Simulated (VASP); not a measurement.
# TeW2 under several levels and settings

How do the results for TeW2 move with the method? The steps: rough relaxation of the start cell, reference run, relaxing cell and atoms (MS2) and self-consistent run (PBEsol + SOC, cell strained, through ASE). The cell is invented: other elements were put on sites of a known structure type. It may not be a known or stable phase. Left out of this account: 3 further runs (optics: it ended without a result to show; density of states: its DOS was misread).

Method: PBE, no spin polarisation; plane waves and PAW (Te, W), in the first sound run; inputs show where later runs differ, in VASP 6.6.1.

**1. Starting point**

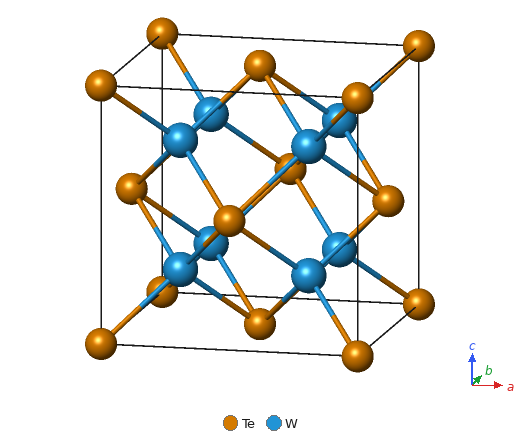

The starting structure, seen slightly off an axis (tellurium orange, tungsten blue). This picture shows the conventional cell, with its axes. Some periodic images of atoms are drawn too.

**2. Rough relaxation of the start cell**

The start is only an estimate, so a cheap relaxation brings it near a minimum before any careful run. PBE, the usual starting point, adds the gradient of the density.

Input file INCAR:

```
SYSTEM = TeW2
PREC = Normal
ENCUT = 400
EDIFF = 1E-05
NELM = 60
ISMEAR = -1
SIGMA = 0.05
LREAL = .FALSE.
ALGO = Fast
GGA = PE
NBANDS = 15
LORBIT = 11
LWAVE = .FALSE.
LCHARG = .FALSE.
IBRION = 2
NSW = 40
ISIF = 3
EDIFFG = -0.04
```

Input file POSCAR:

```
TeW2
1.0
    0.0000000000      3.1299451300      3.1299451300
    3.1299451300      0.0000000000      3.1299451300
    3.1299451300      3.1299451300      0.0000000000
Te W
1 2
Direct
    0.0000000000      0.0000000000      0.0000000000
    0.2500000000      0.2500000000      0.2500000000
    0.7500000000      0.7500000000      0.7500000000
```

Input file KPOINTS:

```
Automatic mesh
0
Gamma
5 5 5
0 0 0
```

PAW data sets: Te and W (PBE family, release 64).

Started as:

```bash
mpirun -np 1 vasp_std
```

Log:

```text
[banner, memory and clock lines left out]
running    1 mpi-ranks, on    1 nodes
 distrk:  each k-point on    1 cores,    1 groups
 distr:  one band on    1 cores,    1 groups

 POSCAR found type information on POSCAR TeW
 POSCAR found :  2 types and       3 ions
 LDA part: xc-table for (Slater+PW92), standard interpolation
 POSCAR, INCAR and KPOINTS ok, starting setup
 FFT: planning ... GRIDC
 FFT: planning ... GRID_SOFT
 FFT: planning ... GRID
 WAVECAR not read
 entering main loop
       N       E                     dE             d eps       ncg     rms          rms(c)
DAV:   1     0.466947778007E+02    0.46695E+02   -0.60161E+03   300   0.797E+02
DAV:   2    -0.216340471958E+02   -0.68329E+02   -0.63092E+02   405   0.193E+02
DAV:   3    -0.251923282256E+02   -0.35583E+01   -0.34009E+01   412   0.411E+01
DAV:   4    -0.252586373872E+02   -0.66309E-01   -0.66012E-01   350   0.617E+00
DAV:   5    -0.252601352614E+02   -0.14979E-02   -0.14976E-02   443   0.833E-01    0.224E+01
RMM:   6    -0.245400909023E+02    0.72004E+00   -0.11574E+00   301   0.603E+00    0.938E+00
RMM:   7    -0.244532960457E+02    0.86795E-01   -0.11616E+00   301   0.480E+00    0.238E+00
RMM:   8    -0.244351519558E+02    0.18144E-01   -0.83404E-02   301   0.181E+00    0.185E+00
RMM:   9    -0.244339358481E+02    0.12161E-02   -0.25800E-02   312   0.793E-01    0.468E-01
RMM:  10    -0.244334579432E+02    0.47790E-03   -0.42006E-03   303   0.449E-01    0.512E-01
RMM:  11    -0.244335180622E+02   -0.60119E-04   -0.16999E-03   314   0.214E-01    0.133E-01
RMM:  12    -0.244334800711E+02    0.37991E-04   -0.31011E-04   304   0.964E-02    0.759E-02
RMM:  13    -0.244334835304E+02   -0.34593E-05   -0.10362E-04   305   0.546E-02    0.205E-02
RMM:  14    -0.244334812331E+02    0.22973E-05   -0.13165E-05   215   0.284E-02
   1 F= -.24433481E+02 E0= -.24417413E+02  d E =-.244335E+02
 curvature:   0.00 expect dE= 0.000E+00 dE for cont linesearch  0.000E+00
 trial: gam= 0.00000 g(F)=  0.286E-47 g(S)=  0.316E-01 ort = 0.000E+00 (trialstep = 0.100E+01)
 search vector abs. value=  0.316E-01
 bond charge predicted
       N       E                     dE             d eps       ncg     rms          rms(c)
DAV:   1    -0.244587591125E+02   -0.25276E-01   -0.16582E+00   314   0.842E+00    0.260E+00
RMM:   2    -0.244234310539E+02    0.35328E-01   -0.38487E-02   300   0.127E+00    0.131E+00
RMM:   3    -0.244119002669E+02    0.11531E-01   -0.46856E-02   300   0.117E+00    0.346E-01
RMM:   4    -0.244123216225E+02   -0.42136E-03   -0.53811E-03   302   0.666E-01    0.194E-01
RMM:   5    -0.244124604549E+02   -0.13883E-03   -0.18891E-03   309   0.199E-01    0.102E-01
RMM:   6    -0.244125355687E+02   -0.75114E-04   -0.96502E-04   300   0.237E-01    0.214E-01
RMM:   7    -0.244124503317E+02    0.85237E-04   -0.12930E-04   300   0.117E-01    0.702E-02
RMM:   8    -0.244124418778E+02    0.84539E-05   -0.13012E-04   296   0.636E-02    0.148E-02
RMM:   9    -0.244124415983E+02    0.27950E-06   -0.36694E-05   260   0.514E-02
   2 F= -.24412442E+02 E0= -.24397770E+02  d E =0.210396E-01
 trial-energy change:    0.021040  1 .order    0.021966   -0.031625    0.075557
 step:   0.3061(harm=  0.2951)  dis= 0.00000  next Energy=   -24.438348 (dE=-0.487E-02)
 bond charge predicted
       N       E                     dE             d eps       ncg     rms          rms(c)
DAV:   1    -0.244608313427E+02   -0.48389E-01   -0.78453E-01   314   0.568E+00    0.175E+00
RMM:   2    -0.244439678173E+02    0.16864E-01   -0.18170E-02   300   0.883E-01    0.937E-01
RMM:   3    -0.244382816431E+02    0.56862E-02   -0.22956E-02   300   0.837E-01    0.281E-01
RMM:   4    -0.244385078042E+02   -0.22616E-03   -0.29457E-03   305   0.478E-01    0.920E-02
RMM:   5    -0.244385501753E+02   -0.42371E-04   -0.79358E-04   307   0.126E-01    0.618E-02
RMM:   6    -0.244385566634E+02   -0.64881E-05   -0.36887E-04   300   0.146E-01    0.144E-01
RMM:   7    -0.244385188891E+02    0.37774E-04   -0.62817E-05   299   0.788E-02    0.428E-02
RMM:   8    -0.244385221191E+02   -0.32300E-05   -0.45027E-05   254   0.344E-02
   3 F= -.24438522E+02 E0= -.24422910E+02  d E =-.504089E-02
 curvature:  -0.15 expect dE=-0.128E-05 dE for cont linesearch -0.128E-05
 trial: gam=-0.01627 g(F)=  0.637E-47 g(S)=  0.866E-05 ort = 0.523E-03 (trialstep = 0.861E+00)
 search vector abs. value=  0.247E-08
 reached required accuracy - stopping structural energy minimisation
```

Wall time 5.2 s (1 MPI rank of Intel Xeon 6975P-C (Granite Rapids), shared host); peak memory 0.14 GiB.

The logs omit lines about the potential files and the build; timing stands in the text.

OUTCAR, selected parts (step 2):

```text
ion  position               nearest neighbor table
   1  0.000  0.000  0.000-   2 2.71   3 2.71   3 2.71   3 2.71   3 2.71   2 2.71   2 2.71   2 2.71

  LATTYP: Found a face centered cubic cell.
 ALAT       =     6.2598902600

 Subroutine GETGRP returns: Found 48 space group operations
 (whereof 48 operations were pure point group operations)

The static configuration has the point symmetry O_h .

 Found     10 irreducible k-points:

   k-points           NKPTS =     10   k-points in BZ     NKDIM =     10   number of bands    NBANDS=     15

   dimension x,y,z NGX =    24 NGY =   24 NGZ =   24
   dimension x,y,z NGXF=    48 NGYF=   48 NGZF=   48

   ENCUT  =  400.0 eV  29.40 Ry    5.42 a.u.   7.22  7.22  7.22*2*pi/ulx,y,z

   NELECT =      18.0000    total number of electrons

 k-points in reciprocal lattice and weights: Automatic mesh
   0.00000000  0.00000000  0.00000000       0.008
   0.20000000  0.00000000  0.00000000       0.064
   0.40000000  0.00000000  0.00000000       0.064
   0.20000000  0.20000000  0.00000000       0.048
   0.40000000  0.20000000  0.00000000       0.192
  -0.40000000  0.20000000  0.00000000       0.192
  -0.20000000  0.20000000  0.00000000       0.096
   0.40000000  0.40000000  0.00000000       0.048
  -0.40000000  0.40000000  0.00000000       0.096
  -0.40000000  0.40000000  0.20000000       0.192

 average (electrostatic) potential at core
       1 -87.7644       2 -37.5825       3 -37.5825

 E-fermi :   8.0469

 k-point     1 :       0.0000    0.0000    0.0000
  band No.  band energies     occupation
    ...
      3       1.8845      2.00000
      4       1.8845      2.00000
      5       4.7558      2.00000
      6       4.7558      2.00000
      7       7.3371      2.00000
      8       9.5074      0.00000
      9       9.5074      0.00000
     10       9.5074      0.00000
     11      11.6110      0.00000
     12      11.6113      0.00000
    ...

 k-point     2 :       0.2000    0.0000    0.0000
  band No.  band energies     occupation
    ...
      2       1.4537      2.00000
      3       2.0960      2.00000
      4       2.0960      2.00000
      5       5.0737      2.00000
      6       5.0737      2.00000
      7       8.1958      0.09689
      8       8.6322      0.00002
      9       8.7557      0.00000
     10       8.7557      0.00000
     11       9.7428      0.00000
    ...

 k-point     3 :       0.4000    0.0000    0.0000
  band No.  band energies     occupation
    ...
      8       7.3003      2.00000
      9       7.6438      1.99937
     10       7.6438      1.99937
     11       7.9370      1.80017
     12       7.9370      1.80017
     13      11.0014      0.00000
     14      12.8277      0.00000
     15      12.8278      0.00000

  Total       -0.0133979     -0.0133979     -0.0133979     -0.0000000      0.0000000     -0.0000000
  in kB       -0.3542496     -0.3542496     -0.3542496     -0.0000000      0.0000000     -0.0000000
  external PRESSURE =      -0.3542496 kB  Pullay stress =       0.0000000 kB

  energy-cutoff  :      400.00
  volume of cell :       60.60
      direct lattice vectors                 reciprocal lattice vectors
     0.000000000  3.117472095  3.117472095    -0.160386359  0.160386359  0.160386359
     3.117472095  0.000000000  3.117472095     0.160386359 -0.160386359  0.160386359
     3.117472095  3.117472095  0.000000000     0.160386359  0.160386359 -0.160386359

 POSITION                                       TOTAL-FORCE (eV/Angst)
 -----------------------------------------------------------------------------------
      0.00000      0.00000      0.00000         0.000000      0.000000      0.000000
      1.55874      1.55874      1.55874         0.000000     -0.000000     -0.000000
      4.67621      4.67621      4.67621        -0.000000      0.000000      0.000000
 -----------------------------------------------------------------------------------
    total drift:                                0.000000      0.000000      0.000000

  FREE ENERGIE OF THE ION-ELECTRON SYSTEM (eV)
  ---------------------------------------------------
  free  energy   TOTEN  =       -24.4385221191 eV

  energy  without entropy=      -24.4072971650  energy(sigma->0) =      -24.42290964

 reached required accuracy - stopping structural energy minimisation

 total charge
# of ion       s       p       d       tot
------------------------------------------
    1        1.281   2.023   0.280   3.584
    2        0.536   0.448   4.214   5.198
    3        0.536   0.448   4.214   5.198
--------------------------------------------------
tot          2.353   2.919   8.709  13.981

[... 3 further parts left out ...]
```

CONTCAR:

```
TeW2
   1.00000000000000
     0.0000000000000000    3.1174720948842372    3.1174720948842372
     3.1174720948842372    0.0000000000000000    3.1174720948842372
     3.1174720948842372    3.1174720948842372    0.0000000000000000
  Te              W
     1     2
Direct
     0.0000000000000000    0.0000000000000000    0.0000000000000000
     0.2500000000000000    0.2500000000000000    0.2500000000000000
     0.7500000000000000    0.7500000000000000    0.7500000000000000
```

This run has no spin polarisation, although W can carry a moment. The k-mesh is coarse for a metal. LASPH is off, so gradient terms of the non-spherical density inside the spheres are left out; for open d or f shells this can shift gaps and moments. This relaxation is a rough one on cheap settings, only to bring the start near its minimum. The data set W keeps the semicore shell frozen, which is cheaper and a little less accurate. The run keeps the 48 symmetry operations of its start, so it cannot find a distortion of lower symmetry.

The steps of the relaxation:

```csv
step,energy less that of the first step (eV),largest force (eV/Å),pressure (GPa),volume (Å³)
1,0.0000,0.0000,-2.12,61.33
2,0.0210,0.0000,5.26,58.96
3,-0.0050,0.0000,-0.04,60.60
```

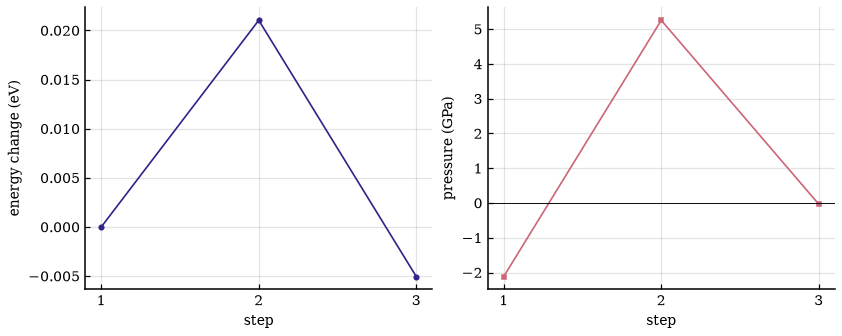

Energy and pressure along the relaxation.

```csv
"conventional cell, symmetrised",before,after,change
a (Å),6.260,6.235,-0.4 %
b (Å),6.260,6.235,-0.4 %
c (Å),6.260,6.235,-0.4 %
volume (Å³/atom),20.44,20.20,-1.2 %
```

The relaxed structure:

```cif
data_structure
_symmetry_space_group_name_H-M 'P 1'
_symmetry_Int_Tables_number 1
_cell_length_a 4.4088
_cell_length_b 4.4088
_cell_length_c 4.4088
_cell_angle_alpha 60.000
_cell_angle_beta 60.000
_cell_angle_gamma 60.000
_cell_volume 60.60
loop_
_atom_site_label
_atom_site_type_symbol
_atom_site_fract_x
_atom_site_fract_y
_atom_site_fract_z
_atom_site_occupancy
Te1 Te 0.00000 0.00000 0.00000 1
W2 W 0.25000 0.25000 0.25000 1
W3 W 0.75000 0.75000 0.75000 1
```

This step gave:

```yaml
electrons: 18
bands: 15
irreducible_k_points: 10
symmetry_operations: 48
free_energy_toten: -24.44 eV
energy_at_zero_smearing: -24.42 eV
fermi_energy: 8.047 eV
pressure: -0.03542 GPa
metallic: yes
scf_cycles_over_all_ionic_steps: 31
```

It ends with forces that vanish by symmetry and a pressure of -0.04 GPa.

**3. Reference run**

A single point writes out density, ELF and potential.

Input file INCAR:

```
SYSTEM = TeW2
PREC = Accurate
ENCUT = 400
EDIFF = 1E-06
NELM = 100
ISMEAR = -1
SIGMA = 0.05
LREAL = .FALSE.
ALGO = Normal
GGA = PE
NBANDS = 15
LORBIT = 11
LWAVE = .FALSE.
LCHARG = .TRUE.
ISIF = 2
LELF = .TRUE.
LVHAR = .TRUE.
```

Input file POSCAR:

```
TeW2
1.0
    0.0000000000      3.1174720949      3.1174720949
    3.1174720949      0.0000000000      3.1174720949
    3.1174720949      3.1174720949      0.0000000000
Te W
1 2
Direct
    0.0000000000      0.0000000000      0.0000000000
    0.2500000000      0.2500000000      0.2500000000
    0.7500000000      0.7500000000      0.7500000000
```

Input file KPOINTS:

```
Automatic mesh
0
Gamma
6 6 6
0 0 0
```

Started as:

```bash
mpirun -np 1 vasp_std
```

Log:

```text
[... set-up lines as in an earlier step ...]
 entering main loop
       N       E                     dE             d eps       ncg     rms          rms(c)
DAV:   1     0.438430948156E+02    0.43843E+02   -0.61728E+03   480   0.814E+02
DAV:   2    -0.220484713932E+02   -0.65892E+02   -0.61151E+02   650   0.196E+02
DAV:   3    -0.251701132557E+02   -0.31216E+01   -0.30130E+01   678   0.388E+01
DAV:   4    -0.252179818230E+02   -0.47869E-01   -0.47790E-01   579   0.518E+00
DAV:   5    -0.252190661354E+02   -0.10843E-02   -0.10842E-02   686   0.692E-01    0.230E+01
DAV:   6    -0.245406152368E+02    0.67845E+00   -0.14570E+00   632   0.669E+00    0.105E+01
DAV:   7    -0.244195129187E+02    0.12110E+00   -0.24661E-01   659   0.301E+00    0.282E+00
DAV:   8    -0.244082911086E+02    0.11222E-01   -0.16115E-02   557   0.669E-01    0.558E-01
DAV:   9    -0.244078079068E+02    0.48320E-03   -0.21693E-03   564   0.266E-01    0.284E-01
DAV:  10    -0.244077949399E+02    0.12967E-04   -0.20392E-04   624   0.767E-02    0.540E-02
DAV:  11    -0.244077943406E+02    0.59927E-06   -0.11359E-05   578   0.225E-02    0.152E-02
DAV:  12    -0.244077909958E+02    0.33448E-05   -0.65314E-07   367   0.498E-03    0.321E-03
DAV:  13    -0.244077908667E+02    0.12912E-06   -0.88248E-08   282   0.271E-03
   1 F= -.24407791E+02 E0= -.24389178E+02  d E =-.372254E-01
```

Elapsed: 7.6 s, on 1 MPI rank; peak memory 0.16 GiB.

Parts of OUTCAR (step 3):

```text
  LATTYP: Found a face centered cubic cell.
 ALAT       =     6.2349441898

The static configuration has the point symmetry O_h .

 Found     16 irreducible k-points:

   k-points           NKPTS =     16   k-points in BZ     NKDIM =     16   number of bands    NBANDS=     15

   dimension x,y,z NGX =    30 NGY =   30 NGZ =   30
   dimension x,y,z NGXF=    60 NGYF=   60 NGZF=   60

   ENCUT  =  400.0 eV  29.40 Ry    5.42 a.u.   7.19  7.19  7.19*2*pi/ulx,y,z

   NELECT =      18.0000    total number of electrons

 E-fermi :   8.0415

 k-point     1 :       0.0000    0.0000    0.0000
  band No.  band energies     occupation
    ...
      3       1.8909      2.00000
      4       1.8909      2.00000
      5       4.7458      2.00000
      6       4.7458      2.00000
      7       7.3406      2.00000
      8       9.5093      0.00000
      9       9.5093      0.00000
     10       9.5093      0.00000
     11      11.6019      0.00000
     12      11.6019      0.00000
    ...

 k-point     2 :       0.1667    0.0000    0.0000
  band No.  band energies     occupation
    ...
      2       1.5649      2.00000
      3       2.0417      2.00000
      4       2.0417      2.00000
      5       4.9666      2.00000
      6       4.9666      2.00000
      7       8.2764      0.01804
      8       8.5196      0.00014
      9       8.9579      0.00000
     10       8.9579      0.00000
     11      10.0726      0.00000
    ...

  Total        0.0511235      0.0511235      0.0511235     -0.0000000      0.0000000      0.0000000
  in kB        1.3517404      1.3517404      1.3517404     -0.0000000      0.0000000      0.0000000
  external PRESSURE =       1.3517404 kB  Pullay stress =       0.0000000 kB

 POSITION                                       TOTAL-FORCE (eV/Angst)
 -----------------------------------------------------------------------------------
      0.00000      0.00000      0.00000        -0.000000      0.000000     -0.000000
      1.55874      1.55874      1.55874         0.000000      0.000000      0.000000
      4.67621      4.67621      4.67621        -0.000000     -0.000000     -0.000000
 -----------------------------------------------------------------------------------
    total drift:                               -0.000000      0.000000      0.000000

  FREE ENERGIE OF THE ION-ELECTRON SYSTEM (eV)
  ---------------------------------------------------
  free  energy   TOTEN  =       -24.4077908667 eV

  energy  without entropy=      -24.3705654354  energy(sigma->0) =      -24.38917815

 total charge
# of ion       s       p       d       tot
------------------------------------------
    1        1.279   2.028   0.281   3.588
    2        0.538   0.441   4.222   5.201
    3        0.538   0.441   4.222   5.201
--------------------------------------------------
tot          2.356   2.909   8.725  13.990

[... 2 parts as in an earlier step ...]

[... 7 further parts left out ...]
```

This step gave:

- SCF cycles: 13
- irreducible k-points: 16
- free energy (TOTEN): -24.41 eV
- energy at zero smearing: -24.39 eV
- Fermi energy: 8.041 eV
- pressure: 0.1352 GPa

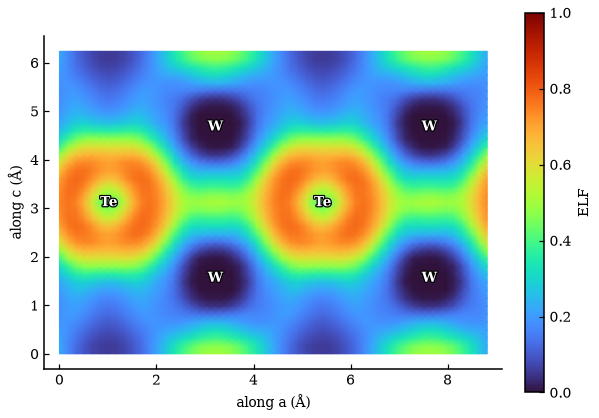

ELF in the ac plane of a cell with a along [110], b along [-110] and c along [001] of the cube at fractional y = 0.000, with atoms of Te and W within 0.2 Å of it. It is the smooth field of the valence electrons, not physical close to the nuclei. The map starts off the cell's origin, so that atoms lie inside it.

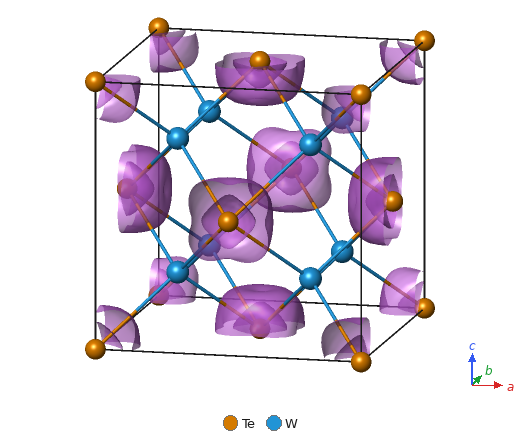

Surface of ELF = 0.7.

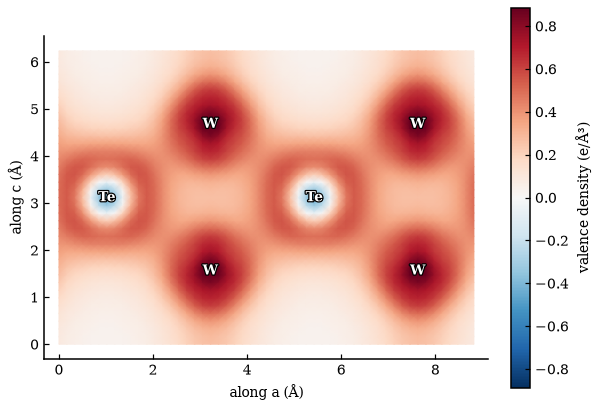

Valence density in the ac plane of a cell with a along [110], b along [-110] and c along [001] of the cube at fractional y = 0.000, with atoms of Te and W within 0.2 Å of it. It is the smooth field of the valence electrons, not physical close to the nuclei. The map starts off the cell's origin, so that atoms lie inside it.

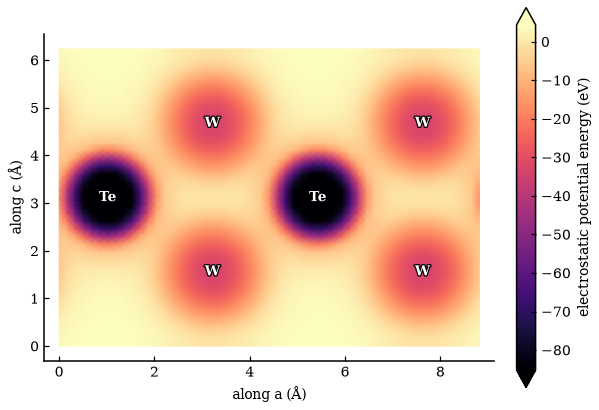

Electrostatic potential energy in the ac plane of a cell with a along [110], b along [-110] and c along [001] of the cube at fractional y = 0.000, with atoms of Te and W within 0.2 Å of it. With pseudopotentials it is smooth inside the atoms' cores, unlike the true potential. The map starts off the cell's origin, so that atoms lie inside it.

In this run the pressure is 0.14 GPa, small enough to go on.

(Continued in part 2 of 2.)

[Lines on the potential files, build, host, timing and source positions are cut from VASP's logs without a mark.]

[Logs are printed without paths, hosts, clocks, repeated set-up lines and the standing remarks that a program may print on its own settings, such as how far it seeks lower states.]

[Hosts, paths, dates, database ids (printed as entryN), source tags and the programs' standing remarks are cut or masked in the printed files.]

[A measured line is paired with the nearest computed mode of its activity, which favours agreement.]

[In band tables of VASP the shares of atoms and orbitals are scaled to a sum of 1 inside the atoms' spheres.]
